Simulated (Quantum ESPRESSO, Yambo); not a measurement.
# Te2Mo (P6_3/mmc): Bethe-Salpeter spectra with Yambo, part 2 of 2

Wanted: excitons and ε₂ of Te2Mo (P6_3/mmc).

Quantum ESPRESSO 7.5 and Yambo 5.3.0; PBE and many-body steps on it, plane waves. Known limits of the many-body steps: not at the basis limit; no spin-orbit coupling in some runs; coarse k mesh; bindings not settled in the k mesh.

So far. Step 4 (Screening and self-energy, 3×3×1 mesh, 182 bands …): The gap on the mesh goes from 0.97 eV to 1.42 eV, a correction of +0.45 eV. Step 5 (Empty states on the mesh, 3×3×1 mesh, 194 bands): On this mesh the gap is 0.928 eV.

## Step 7: Excitons

Optical absorption needs the electron-hole interaction, solved here in a basis of vertical transitions on the mesh.

This step: Bethe-Salpeter equation on PBE with a scissors shift with spin-orbit coupling, plane waves, norm-conserving pseudopotentials.

bse3.in reads:

```
optics
bss
bse
em1s
dipoles
rim_cut
RandQpts= 1000000
RandGvec= 1 RL
Chimod= "HARTREE"
BSKmod= "SEX"
BSEmod= "resonant"
BSSmod= "d"
BSENGexx= 20 Ry
BSENGBlk= 4 Ry
% BSEQptR
 1 | 1 |
%
% BSEBands
 115 | 132 |
%
% BEnRange
 0 | 4 | eV
%
% BDmRange
 0.1 | 0.1 | eV
%
BEnSteps= 81
% BLongDir
 1 | 0 | 0 |
%
% BndsRnXs
 89 | 194 |
%
NGsBlkXs= 4 Ry
% LongDrXs
 1 | 1 | 1 |
%
% KfnQP_E
 0.433 | 1.0 | 1.0 |
%
WRbsWF
FFTGvecs= 40 Ry
```

On the command line:

```bash
OMP_NUM_THREADS=4 mpirun -n 2 yambo -F bse3.in -J bse3 -C bse3 > bse3.log
```

What it wrote:

```text
 Yambo, version 5.3.0

 [02] CORE Variables Setup
 =========================

  [... cell, symmetries and grids as in the set-up ...]

  [02.05] Energies & Occupations
  ==============================

  [X] === General ===
  [X] Electronic Temperature                        :  0.000000  0.000000 [eV K]
  [X] Bosonic    Temperature                        :  0.000000  0.000000 [eV K]
  [X] Finite Temperature mode                       : no
  [X] El. density                                   :  0.82783E+24 [cm-3]
  [X] Fermi Level                                   :  13.94496 [eV]

  [X] === Gaps and Widths ===
  [X] Conduction Band Min                           :  0.927958 [eV]
  [X] Valence Band Max                              :  0.000000 [eV]
  [X] Filled Bands                                  :  124
  [X] Empty Bands                                   :  125  194
  [X] Direct Gap                                    :  0.972032 [eV]
  [X] Direct Gap localized at k                     :  3
  [X] Indirect Gap                                  :  0.927958 [eV]
  [X] Indirect Gap between kpts                     :  1  3
  [X] Last valence band width                       :  0.738236 [eV]
  [X] 1st conduction band width                     :  1.612801 [eV]

 [03] Transferred momenta grid and indexing
 ==========================================

 [BZ sampling] Q-grid is User defined and/or read from the database

 IBZ Q-points                                      :  3
 BZ  Q-points                                      :   9

 K/Q-points units:
 rlu = crystal or reduced units; cc = cartesian coordinates; iku = interal k-units

 Q [1]          [rlu]:  0.000000  0.000000  0.000000
 Q [2]          [rlu]:  0.88392E-16  0.33333       0.0000
 Q [3]          [rlu]:  0.333333  0.333333  0.000000

  [03.01] X + BSE indexes
  =======================

   [03.01.01] Sigma indexes
   ========================

 [04] Coloumb potential Random Integration (RIM)
 ===============================================

  [04.01] RIM initialization
  ==========================

  * Diagonal components only detected *

  8 x (sBL volume)        :  0.218128 [a.u.]
  sBZ random points       :  1000000
  Points outside the sBZ  :   7981908
  RL volume               :  0.245393 [a.u.]
  Integrated volume       :  0.245950 [a.u.]

  [04.02] RIM integrals
  =====================

  Gamma point sphere radius             :  0.109191 [a.u.]
  Points outside the sphere             :   799866
  [Int_sBZ(q=0) 1/q^2]*(Vol_sBZ)^(-1/3) =:  7.605463
                                 should be <:  7.795600

  Summary of Coulomb integrals for non-metallic bands |Q|[au] RIM/Bare

  Q [1] 0.100000E-4 0.975610 * Q [2] 0.363755 1.111704
  Q [3] 0.630042 1.038263

 [05] External/Internal QP corrections
 =====================================

 [QP_apply] Action to be applied: USER defined scissor

  [05.01]  QP corrections report
  ==============================

  [K+QP] === General ===
  [K+QP] Electronic Temperature                     :  0.000000  0.000000 [eV K]
  [K+QP] Bosonic    Temperature                     :  0.000000  0.000000 [eV K]
  [K+QP] Finite Temperature mode                    : no
  [K+QP] El. density                                :  0.82783E+24 [cm-3]
  [K+QP] Fermi Level                                :  0.000000 [eV]

  [K+QP] === Gaps and Widths ===
  [K+QP] Conduction Band Min                        :  1.360958 [eV]
  [K+QP] Valence Band Max                           :  0.000000 [eV]
  [K+QP] Filled Bands                               :  124
  [K+QP] Empty Bands                                :  125  194
  [K+QP] Direct Gap                                 :  1.405032 [eV]
  [K+QP] Direct Gap localized at k                  :  3
  [K+QP] Indirect Gap                               :  1.360958 [eV]
  [K+QP] Indirect Gap between kpts                  :  1  3
  [K+QP] Last valence band width                    :  0.738236 [eV]
  [K+QP] 1st conduction band width                  :  1.612801 [eV]

  [coarse-grid] Minimum Bare Gap        [ev]:  0.927958
  [coarse-grid] Minimum Gap Correction  [ev]:  0.433000

  Eqp @ K [1]
  -159.2361 -159.2361 -159.2361 -159.2361 -159.2360 -159.2360 -159.2360 -159.2360
  -116.0537 -116.0537 -116.0537 -116.0537 -116.0536 -116.0536 -116.0536 -116.0536
  -106.3679 -106.3679 -106.3679 -106.3679 -106.3678 -106.3678 -106.3678 -106.3678
  -106.3251 -106.3251 -106.3250 -106.3250 -106.3250 -106.3250 -106.3249 -106.3249
  -60.82196 -60.82196 -60.82196 -60.82196 -37.55662 -37.55662 -37.55630 -37.55630
  -37.55269 -37.55269 -37.55255 -37.55255 -37.51073 -37.51073 -37.51029 -37.51029
[...]
[... 13 further rows ...]
[...]
15.17296  15.17298
  Eqp @ K [2]
[...]
[... 13 further rows ...]
[...]
16.01145  16.01146
  Eqp @ K [3]
[...]
-36.07495 -36.07495 -36.05740 -36.05740 -36.05688 -36.05688 -36.03703 -36.03703
  -36.03539 -36.03539 -36.02604 -36.02604 -36.00337 -36.00337 -35.98026 -35.98026
     [... 13 further rows ...]
   14.66323  14.66323  15.72513  15.72513  15.81432  15.81433  16.59887  16.59892
   16.98902  16.98911

 [06] Dipoles
 ============

  [06.01] Setup: observables and procedures
  =========================================

  [WARNING] [x,Vnl] slows the Dipoles computation. To neglect it rename the ns.kb_pp file

  [WARNING] [r,Vnl^pseudo] included in position and velocity dipoles.

  [WARNING] In case H contains other non local terms, these are neglected

 [07] Static Dielectric Matrix
 =============================

 [WR./bse3//ndb.em1s]------------------------------------------------------------
  Brillouin Zone Q/K grids (IBZ/BZ)                :   3   9   3   9
  RL vectors                                       :   4349 [WF]
  Coulomb cutoff potential                         : none
  Electronic Temperature                           :  0.000000 [K]
  Bosonic    Temperature                           :  0.000000 [K]
  Static diel. fun.  energies                      : Perdew, Burke & Ernzerhof(X)+Perdew, Burke & Ernzerhof(C)
  wavefunctions                                    : Perdew, Burke & Ernzerhof(X)+Perdew, Burke & Ernzerhof(C)
  Global Gauge                                     : length
  X matrix size                                    :  149
  X band range                                     :   89  194
  X e/h energy range                               : -1.000000 -1.000000 [eV]
  X Time ordering                                  : T
  X Hxc Kernel                                     : HARTREE
  X Drude frequency                                :  0.000000  0.000000
  X poles                                          :  100.0000 [o/o]
  RL vectors in the sum                            :   4349
  [r,Vnl] included                                 : yes
  Field direction                                  :  0.577350E-5  0.577350E-5  0.577350E-5
  BZ energy Double Grid                            : no
  BZ energy DbGd points                            : 0
  BZ Q point size factor                           : -1.000000
  X Optical Averaged directions                    : none

 [08] Bethe Salpeter Equation driver
 ===================================

  [08.01] Bethe Salpeter Equation @q1
  ===================================

   [08.01.01] Transition pre-analysis @q1
   ======================================

   [08.01.02] Transition Groups build-up @q1
   =========================================

   [BSK] Transition groups (total):   6
   [BSK] Size (resonant):   720
   [BSK]         (total):   720
   [BSK] N. of matrices :  1

   [08.01.03] Loading Dipoles @q1
   ==============================

   [08.01.04] Independent Particles properties @q1
   ===============================================

   ==========================================================

   [BSE] Exchange components :  1573
   [BSE] Correlation components :   149   951

    [08.01.05.01] Screened interaction header I/O
    =============================================

    [08.01.05.02] Main kernel loop
    ==============================

    [08.01.05.03] Wave-Function Phases
    ==================================

    [BSE] WF phases found       :  30.24691 [o/o]

   [08.01.06] BSE solver(s) @q1
   ============================

   [08.01.07] Diago Solver @q1
   ===========================

 [11] Game Over & Game summary
```

This step gave:

```yaml
transitions_in_the_window: 720
direct_gap_of_the_transition_levels: 1.405 eV
lowest_state: 1.085 eV
first_strong_exciton_over_a_fiftieth_of_the_strongest_listed: 1.101 eV
binding_of_the_lowest_state_below_the_direct_gap: 0.3198 eV
coulomb_term_of_one_mesh_cell: 0.1940 eV
```

The binding is 1.6 times the screened Coulomb term of one mesh cell (0.19 eV), so it is not shown settled.

The lowest state lies at 1.085 eV, 0.320 eV under the direct gap.

Lines within 3 meV are set at the lowest of them, and the highest group, which the list may cut short, is left out; lines within 3 meV are set at the lowest of them, and the highest group, which the list may cut short, is left out. Lines of the exciton spectrum (strongest = 100):

| position (eV) | lines merged | strength, relative |
| --- | --- | --- |
| 1.085 | 4 | 0.0 |
| 1.101 | 4 | 73 |
| 1.223 | 4 | 0.0 |
| 1.304 | 4 | 100 |
| 1.422 | 2 | 21 |
| 1.429 | 3 | 0.0 |
| 1.453 | 1 | 0.0 |

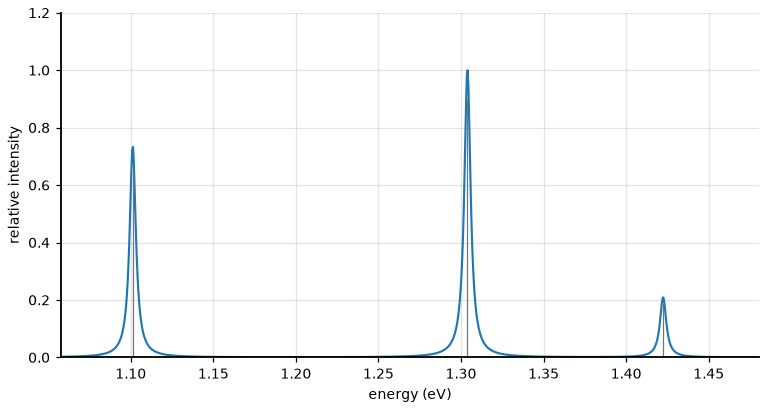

The exciton spectrum, broadened with Lorentzians of width 0.0046 eV; bars mark the lines.

The ε₂ has structure finer than the step of the table below, so its rows give means over 0.2 eV, whole bins alone (the curve runs from 0 to 4 eV). Peaks (eV: height): BSE 1.30: 33.7, 2.50: 28.6, 3.00: 32.8; no electron-hole interaction 1.40: 41.7, 1.75: 25.1, 3.20: 28.3.

Field along x; broadening 0.1 eV; transition window only. Limits: finite bands, cutoff and mesh; coarse k mesh; exciton not shown settled in the k mesh. The ε₂ by photon energy; means over each step:

| photon energy (eV) | BSE | no electron-hole interaction |
| --- | --- | --- |
| 0.2 | 0.663 | 0.470 |
| 0.4 | 0.979 | 0.637 |
| 0.6 | 1.65 | 0.924 |
| 0.8 | 3.66 | 1.50 |
| 1.0 | 14.2 | 3.02 |
| 1.2 | 26.9 | 9.85 |
| 1.4 | 24.0 | 33.2 |
| 1.6 | 11.3 | 19.3 |
| 1.8 | 4.92 | 18.6 |
| 2.0 | 4.08 | 5.91 |
| 2.2 | 6.91 | 3.74 |
| 2.4 | 18.0 | 4.82 |
| 2.6 | 20.6 | 10.9 |
| 2.8 | 21.7 | 22.3 |
| 3.0 | 28.9 | 21.5 |
| 3.2 | 13.0 | 24.7 |
| 3.4 | 6.46 | 14.1 |
| 3.6 | 5.79 | 6.43 |
| 3.8 | 3.22 | 5.10 |

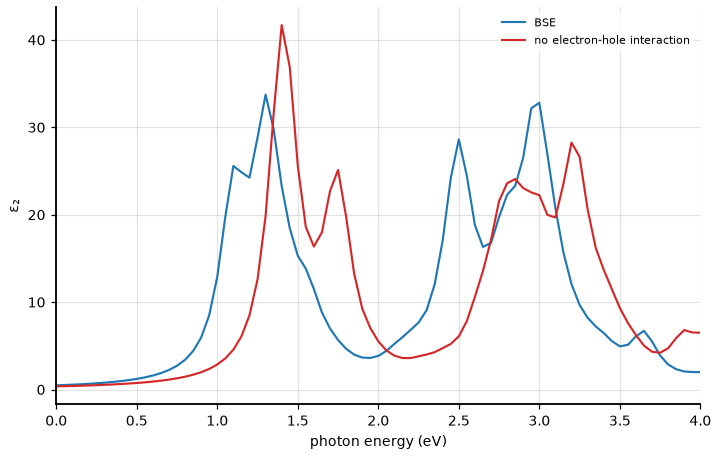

ε₂ against photon energy.

## Step 8: Spectrum in a wider window

bse4.in reads:

```
optics
bss
bse
em1s
dipoles
rim_cut
RandQpts= 1000000
RandGvec= 1 RL
Chimod= "HARTREE"
BSKmod= "SEX"
BSEmod= "resonant"
BSSmod= "h"
BSENGexx= 20 Ry
BSENGBlk= 4 Ry
% BSEQptR
 1 | 1 |
%
% BSEBands
 101 | 142 |
%
% BEnRange
 0 | 6 | eV
%
% BDmRange
 0.1 | 0.1 | eV
%
BEnSteps= 121
% BLongDir
 1 | 0 | 0 |
%
% BndsRnXs
 89 | 194 |
%
NGsBlkXs= 4 Ry
% LongDrXs
 1 | 1 | 1 |
%
% KfnQP_E
 0.433 | 1.0 | 1.0 |
%
BSHayTrs= -0.02
FFTGvecs= 40 Ry
```

On the command line:

```bash
OMP_NUM_THREADS=4 mpirun -n 2 yambo -F bse4.in -J bse4,bse3_W -C bse4 > bse4.log
```

What it wrote:

```text
 Yambo, version 5.3.0

 [02] CORE Variables Setup
 =========================

  [... cell, symmetries and grids as in the set-up ...]

  [02.05] Energies & Occupations
  ==============================

  [X] === General ===
  [X] Electronic Temperature                        :  0.000000  0.000000 [eV K]
  [X] Bosonic    Temperature                        :  0.000000  0.000000 [eV K]
  [X] Finite Temperature mode                       : no
  [X] El. density                                   :  0.82783E+24 [cm-3]
  [X] Fermi Level                                   :  13.94496 [eV]

  [X] === Gaps and Widths ===
  [X] Conduction Band Min                           :  0.927958 [eV]
  [X] Valence Band Max                              :  0.000000 [eV]
  [X] Filled Bands                                  :  124
  [X] Empty Bands                                   :  125  194
  [X] Direct Gap                                    :  0.972032 [eV]
  [X] Direct Gap localized at k                     :  3
  [X] Indirect Gap                                  :  0.927958 [eV]
  [X] Indirect Gap between kpts                     :  1  3
  [X] Last valence band width                       :  0.738236 [eV]
  [X] 1st conduction band width                     :  1.612801 [eV]

 [03] Transferred momenta grid and indexing
 ==========================================

 IBZ Q-points                                      :  3
 BZ  Q-points                                      :   9

 K/Q-points units:
 rlu = crystal or reduced units; cc = cartesian coordinates; iku = interal k-units

 Q [1]          [rlu]:  0.000000  0.000000  0.000000
 Q [2]          [rlu]:  0.88392E-16  0.33333       0.0000
 Q [3]          [rlu]:  0.333333  0.333333  0.000000

 [04] Coloumb potential Random Integration (RIM)
[...]
[K+QP] 1st conduction band width                  :  1.612801 [eV]

  [coarse-grid] Minimum Bare Gap        [ev]:  0.927958
  [coarse-grid] Minimum Gap Correction  [ev]:  0.433000

  Eqp @ K [1]
  -159.2361 -159.2361 -159.2361 -159.2361 -159.2360 -159.2360 -159.2360 -159.2360
  -116.0537 -116.0537 -116.0537 -116.0537 -116.0536 -116.0536 -116.0536 -116.0536
  -106.3679 -106.3679 -106.3679 -106.3679 -106.3678 -106.3678 -106.3678 -106.3678
[...]
[... 13 further rows ...]
[...]
15.17296  15.17298
  Eqp @ K [2]
[...]
[... 13 further rows ...]
[...]
16.01145  16.01146
  Eqp @ K [3]
[...]
-36.03539 -36.03539 -36.02604 -36.02604 -36.00337 -36.00337 -35.98026 -35.98026
     [... 13 further rows ...]
   14.66323  14.66323  15.72513  15.72513  15.81432  15.81433  16.59887  16.59892
   16.98902  16.98911

 [06] Dipoles
 ============

  [06.01] Setup: observables and procedures
  =========================================

  [WARNING] [r,Vnl^pseudo] included in position and velocity dipoles.

  [WARNING] In case H contains other non local terms, these are neglected

 [07] Static Dielectric Matrix
 =============================

    [08.01.05.02] Main kernel loop
    ==============================

    [08.01.05.03] Wave-Function Phases
    ==================================

    [BSE] WF phases found       :  32.01058 [o/o]

   [08.01.06] BSE solver(s) @q1
   ============================

   [08.01.07] Haydock Solver in the optics basis @q1 using the hermitian scheme
   ============================================================================

   Accuracy (requested)      : -0.020000 [o/o]

   [WARNING] [EPS_extend] Possible inaccuracy in the EPS prolungation

   [WARNING] [EPS_extend] Possible inaccuracy in the EPS prolungation

   [WARNING] [EPS_extend] Possible inaccuracy in the EPS prolungation

[...]
[WARNING] [EPS_extend] Possible inaccuracy in the EPS prolungation

   [WARNING] [EPS_extend] Possible inaccuracy in the EPS prolungation
   Iterations                :  103

 [11] Game Over & Game summary
```

This step gave:

```
transitions in the window           : 3888
direct gap of the transition levels : 1.405 eV
```

## Step 9: The runs together

| run | mesh | transitions | broadening (eV) | direct gap (eV) | lowest state (eV) | binding (eV) | mesh cell's term (eV) | tallest peak (eV) | height |
| --- | --- | --- | --- | --- | --- | --- | --- | --- | --- |
| excitons | 3×3×1 | 720 | 0.1 | 1.405 | 1.085 | 0.320 | 0.194 | 1.30 | 33.7 |
| spectrum in a wider window | 3×3×1 | 3888 | 0.1 | 1.405 | - | - | - | 2.95 | 38.3 |

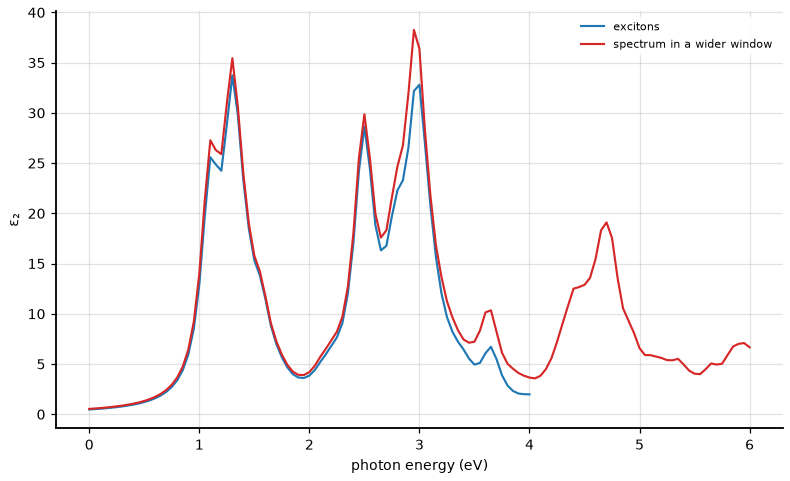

The spectra of the runs.

## Step 10: Outcome

| Item | Value |
| --- | --- |
| excitons | lowest state 1.085 eV (not settled in the k mesh) |
| spectrum in a wider window | tallest peak 3.0 eV |

**Reading.** On the 3×3×1 mesh the lowest exciton lies at 1.085 eV, 0.320 eV below the direct gap; one cell of the mesh carries a screened Coulomb term of 0.19 eV by a cubic estimate, rough for this lattice, so this binding is not shown settled. That state is dark or weak; the first strong one lies at 1.101 eV. Bindings below are those of the lowest state. Spectrum in a wider window, against «excitons (3×3×1)»: the tallest peak goes from 1.30 eV to 2.95 eV (keys changed: BSEBands, BSSmod, BEnSteps, BEnRange, BSHayTrs and the band window). Lines within a few meV of each other can be one level split by numerical noise, or distinct levels. Screening is static and electronic alone, and only transitions inside the band window count. The 3×3×1 mesh is coarse for this cell, which bears on the long-range parts of exchange and screening.

[Paths, hosts, dates, memory and timing lines, banners, echoed tables and standing remarks are left out of the program output.]

[Logs are printed without paths, hosts, clocks, repeated set-up lines and the standing remarks that a program may print on its own settings, such as how far it seeks lower states.]

[Runs of the session that timed out or met a known fault of the program may be left out.]

[Hosts, paths, dates, database ids (printed as entryN), source tags and the programs' standing remarks are cut or masked in the printed files.]
